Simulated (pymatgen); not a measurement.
# Which form of NHO₃?

NHO₃ is shown here in two structures: monoclinic P2₁/c with a = 8.084 Å, b = 8.690 Å, c = 8.442 Å and β = 121.4°, and monoclinic P2₁ with a = 6.186 Å, b = 8.404 Å, c = 16.230 Å and β = 90.0°; both cells were computed by DFT. Both patterns are computed, not measured: kinematic X-ray intensities for Cu Kα₁ radiation (1.5406 Å) from 1° to 20°, with B factors of 1.7 to 2.1 Å² and neutral spherical atoms. Lines under 1 % of the strongest are left out.

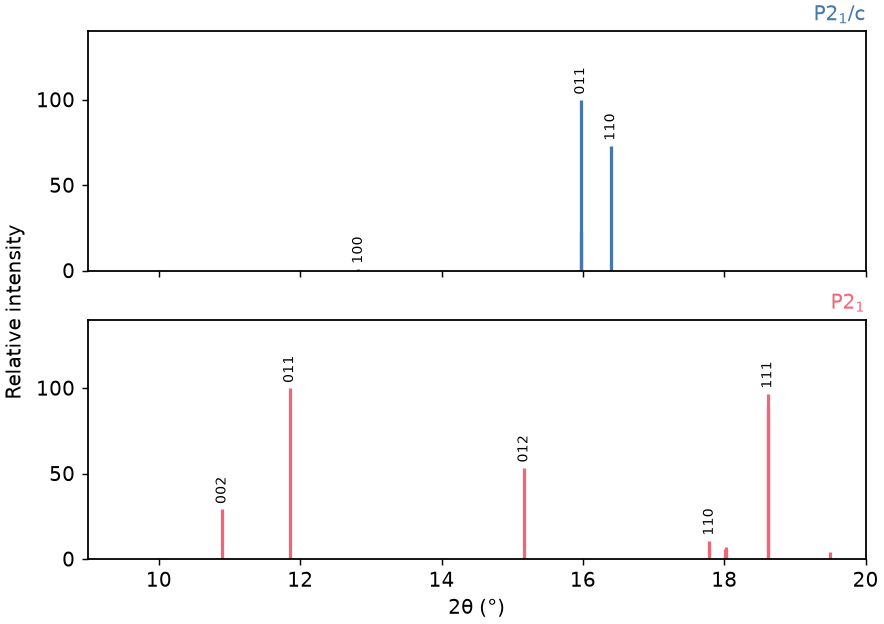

A line at 15.97° (100 %) points to P2₁/c: P2₁ has none within 0.6° of it. A line at 11.85° (100 %) points to P2₁: P2₁/c has none within 0.6° of it. The P2₁/c form takes 12.7 Å³ an atom, the P2₁ form 10.5 Å³. The simulation doesn't tell which of the two is stable.

What the underlying runs cost (pymatgen, X-ray powder pattern, HNO3): 2 runs, 1.5 s each, on 1 thread of Arm Neoverse V1, shared host.
